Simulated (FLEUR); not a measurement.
## A series of single points on CuO

System: CuO (4 atoms in the cell).
Method: Kohn-Sham DFT of a periodic cell, PBEsol, all-electron, no spin polarisation (FLEUR MaX-R8.1 (later development tree)).

The 7 runs differ only in the geometry, by an even scaling of the cell at fixed fractional positions. The structure derives from an entry of the Crystallography Open Database.

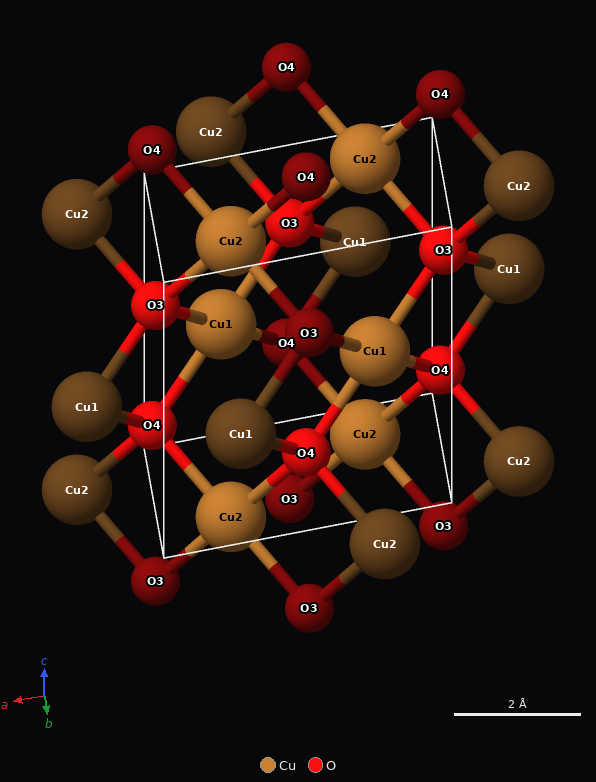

Figure 1. The structure of run 4 (ball-and-stick view of the cell 2 times as large as that of the calculation, set on its symmetry axes, seen at an oblique angle; neighbours outside the cell are drawn fainter; atoms are numbered from 1 in the order of the input). An atom can appear more than once, as a periodic image.

## Input of run 4
```
<?xml version="1.0" encoding="UTF-8" standalone="no"?>
<fleurInput fleurInputVersion="0.39">
   <comment>
      CuO                                                                                                 
   </comment>
   <calculationSetup>
      <cutoffs Kmax="5.21" Gmax="16.2" GmaxXC="16.2" numbands="0"/>
      <scfLoop itmax="60" minDistance="0.00001" maxIterBroyd="15" imix="Anderson" alpha="0.05" precondParam="0.0" spinf="2.0" sdNocoIR="T"/>
      <coreElectrons ctail="T" frcor="F" kcrel="0" coretail_lmax="0"/>
      <xcFunctional name="PBEs" relativisticCorrections="F"/>
      <magnetism jspins="1"/>
      <soc l_soc="F" theta="0.0" phi="0.0" spav="F"/>
      <expertModes spex="0" secvar="F"/>
      <geometryOptimization l_f="T" forcealpha="1.0" forcemix="BFGS" epsdisp="0.0005" epsforce="0.0002"/>
      <ldaU l_linMix="F" mixParam="0.05" spinf="1.0"/>
   </calculationSetup>
   <cell>
      <bzIntegration valenceElectrons="50.0" mode="hist" fermiSmearingEnergy="0.00183747">
         <kPointListSelection listName="default-1"/>
         <!-- k-points included here -->
         <xi:include xmlns:xi="http://www.w3.org/2001/XInclude" href="kpts.xml"> </xi:include>
      </bzIntegration>
      <!-- symmetry operations included here -->
      <xi:include xmlns:xi="http://www.w3.org/2001/XInclude" href="sym.xml"> </xi:include>
      <bulkLattice scale="1.0">
         <bravaisMatrix>
            <row-1>    4.4254551248945093    -3.2338883170279797     0.0000000000000000</row-1>
            <row-2>    4.4254551248945093     3.2338883170279797     0.0000000000000000</row-2>
            <row-3>   -1.6063190350504741     0.0000000000000000     9.5579879299793777</row-3>
         </bravaisMatrix>
      </bulkLattice>
   </cell>
   <atomSpecies>
      <species name="Copper (Cu)" element="Cu" atomicNumber="29">
         <mtSphere radius="1.88" gridPoints="639" logIncrement="0.019"/>
         <atomicCutoffs lmax="8" lnonsphr="8"/>
         <electronConfig flipSpins="F">
            <coreConfig>(1s1/2) (2s1/2) (2p1/2) (2p3/2)</coreConfig>
            <valenceConfig>(3s1/2) (3p1/2) (3p3/2) (4s1/2) (3d3/2) (3d5/2)</valenceConfig>
            <stateOccupation state="(4s1/2)" spinUp="0.500000" spinDown="0.500000"/>
         </electronConfig>
         <energyParameters s="4" p="4" d="3" f="4"/>
         <lo type="SCLO" l="0" n="3" eDeriv="0"/>
         <lo type="SCLO" l="1" n="3" eDeriv="0"/>
         <lo type="SCLO" l="1" n="3" eDeriv="1"/>
         <lo type="SCLO" l="2" n="3" eDeriv="2"/>
         <lo type="SCLO" l="3" n="4" eDeriv="2"/>
      </species>
      <species name="Oxygen (O)" element="O" atomicNumber="8">
         <mtSphere radius="1.43" gridPoints="489" logIncrement="0.022"/>
         <atomicCutoffs lmax="8" lnonsphr="8"/>
         <electronConfig flipSpins="F">
            <coreConfig>(1s1/2)</coreConfig>
            <valenceConfig>(2s1/2) (2p1/2) (2p3/2)</valenceConfig>
            <stateOccupation state="(2p1/2)" spinUp="0.666667" spinDown="0.666667"/>
            <stateOccupation state="(2p3/2)" spinUp="1.333333" spinDown="1.333333"/>
         </electronConfig>
         <energyParameters s="2" p="2" d="3" f="4"/>
         <lo type="SCLO" l="0" n="2" eDeriv="2"/>
         <lo type="SCLO" l="1" n="2" eDeriv="2"/>
         <lo type="SCLO" l="2" n="3" eDeriv="2"/>
      </species>
   </atomSpecies>
   <atomGroups>
      <atomGroup species="Copper (Cu)">
         <relPos label="                   1">1.000/2.000 .0000000000 1.000/2.000</relPos>
         <relPos label="                   2">.0000000000 1.000/2.000 .0000000000</relPos>
         <force calculate="T" relaxXYZ="TTT"/>
      </atomGroup>
      <atomGroup species="Oxygen (O)">
         <relPos label="                   3">.4184000000 -.4184000000 -1.000/4.000</relPos>
         <relPos label="                   4">-.4184000000 .4184000000 1.000/4.000</relPos>
         <force calculate="T" relaxXYZ="TTT"/>
      </atomGroup>
   </atomGroups>
   <output dos="F" band="F" slice="F">
      <checks vchk="F" cdinf="F"/>
      <bandDOS minEnergy="-.5*Htr" maxEnergy="0.5*Htr" sigma="0.015" storeEVData="T"/>
      <vacuumDOS vacdos="F" integ="F" star="F" nstars="0" locx1="0.0" locy1="0.0" locx2="0.0" locy2="0.0" nstm="0" tworkf="0.0"/>
      <unfoldingBand unfoldBand="F" supercellX="1" supercellY="1" supercellZ="1"/>
      <plotting iplot="0" polar="F">
         <plot TwoD="T" vec1="  1.0  0.0  0.0" vec2="  0.0  1.0  0.0" vec3="  0.0  0.0  1.0" zero="  0.0  0.0  0.0" file="plot"/>
      </plotting>
      <chargeDensitySlicing numkpt="0" minEigenval="0.0" maxEigenval="0.0" nnne="0" pallst="F"/>
      <specialOutput eonly="F"/>
      <moessbauerParams electricFieldGradient="T" isomerShift="T" coreHyperfine="T" valenceHyperfine="T"/>
      <magneticCircularDichroism mcd="F" energyLo="-10.0" energyUp="0.0"/>
   </output>
  <!-- We include the file relax.xml here to enable relaxations (see documentation) -->
  <xi:include xmlns:xi="http://www.w3.org/2001/XInclude" href="relax.xml"> <xi:fallback/> </xi:include>
</fleurInput>
```

Command:
```bash
inpgen -f crystal.txt -profile fastHighL; fleur_MPI
```

Lattice vectors (Å) and fractional positions of run 4:
```
   2.341850   -1.711300    0.000000
   2.341850    1.711300    0.000000
  -0.850027    0.000000    5.057869
Cu  0.500000 -0.000000  0.500000
Cu  0.000000  0.500000  0.000000
O   0.418400  0.581600  0.750000
O   0.581600  0.418400  0.250000
```

Run 5 has the same physical settings and fractional positions; its lattice vectors (Å) are:
```
   2.357359   -1.722633    0.000000
   2.357359    1.722633    0.000000
  -0.855657    0.000000    5.091366
```

## Results, with one run withheld

```tsv
run	volume per atom (Å³)	free energy per atom, from the lowest run given (meV)
1	9.527	12.81
2	9.730	3.67
3	9.932	0.00
4	10.135	1.23
5	10.338	?
6	10.540	16.42
7	10.743	29.45
```

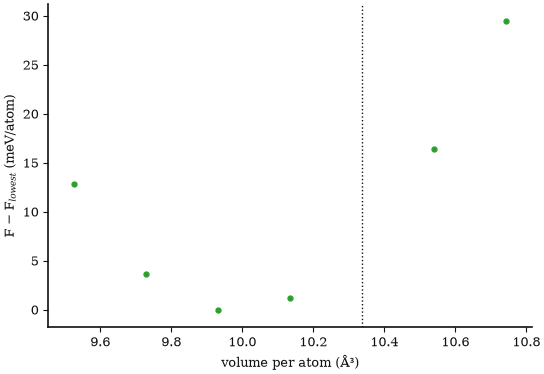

Figure 2. Free energy per atom of the runs given; the dotted line marks run 5.

What should run 5 give?

A cubic polynomial in V^(−2/3) (the Birch–Murnaghan form), fitted to the 6 runs given, misses them by at most 0.02 meV per atom. With x = V^(−2/3) − 0.21422 Å⁻², it reads F = 0.52358 − 851.02 x + 2.7812e+05 x² + 3.6838e+05 x³ (meV per atom). At run 5 it gives 6.89 meV per atom, and the run itself gives 6.91. The fit has its minimum at 9.979 Å³ per atom, where V d²F/dV² gives 186 GPa. Cell shape and fractional positions are held, so this is the stiffness under even scaling; the relaxed bulk modulus wasn't computed.

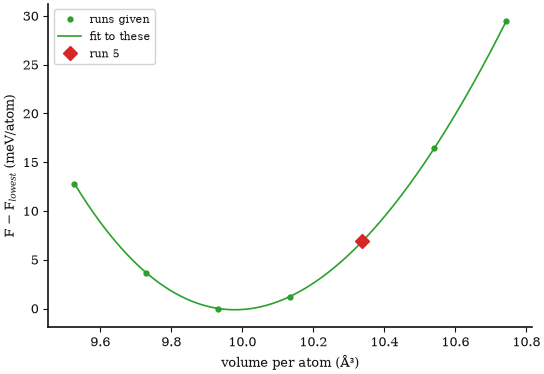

Figure 3. The fit and the withheld run.

## Output (run 5)
```
Welcome to FLEUR        (www.flapw.de)
      MaX-Release 8.1          (www.max-centre.eu)

 ========== k-point set info ==========
 Selected k-point list: default-1
 k-point list type: mesh
 10 x 10 x 5
 Number of k points: 141

 ------------Calculation Setup---------------------------
 Number of MPI-tasks      :            1
 Number of PE/node        :            1
 Number of OMP-threads    :            1
 Most efficient MPI parallelization for:
           1           3          47         141
 Additional eigenvalue parallelization possible
 Number of basis functions:          821
 Approximate size of matrices (H+S) per k-point:         0.010 GB
 --------------------------------------------------------

 Iteration:     1   Distance:      48.59904226 me/bohr^3

 Iteration:     2   Distance:      36.93256939 me/bohr^3

 Iteration:     3   Distance:      15.46819311 me/bohr^3

 Iteration:     4   Distance:      12.30685523 me/bohr^3

 Iteration:     5   Distance:       5.73940600 me/bohr^3

 Iteration:     6   Distance:       2.84184959 me/bohr^3

 Iteration:     7   Distance:       1.07884648 me/bohr^3

 Iteration:     8   Distance:       0.15554299 me/bohr^3

 Iteration:     9   Distance:       0.10286256 me/bohr^3

 Iteration:    10   Distance:       0.01160644 me/bohr^3

 Iteration:    11   Distance:       0.01555789 me/bohr^3

 Iteration:    12   Distance:       0.00148301 me/bohr^3

 Iteration:    13   Distance:       0.00199661 me/bohr^3

 Iteration:    14   Distance:       0.00012968 me/bohr^3

 Iteration:    15   Distance:       0.00006930 me/bohr^3

 Iteration:    16   Distance:       0.00005273 me/bohr^3

 Iteration:    17   Distance:       0.00002791 me/bohr^3

 Iteration:    18   Distance:       0.00001274 me/bohr^3

 Iteration:    19   Distance:       0.00000231 me/bohr^3

 ********************************************************************
 Run finished successfully
 Stop message:
   all done
 ********************************************************************
```

Notes: The run has no spin polarisation, so a magnetic state may lie lower.

Wall-clock times with 4 atoms in the input: PBEsol equation of state (6 runs), 2.7 to 3.4 min each; PBEsol single point, 4.3 min. They ran on 4 MPI ranks of Arm Neoverse V1. Launch command: `inpgen -f crystal.txt -profile fastHighL; mpirun -n 4 fleur_MPI -pe_per_kpt 1`. The times give a sense of scale, and aren't a controlled comparison. The hosts were shared with other jobs, which can slow a run.
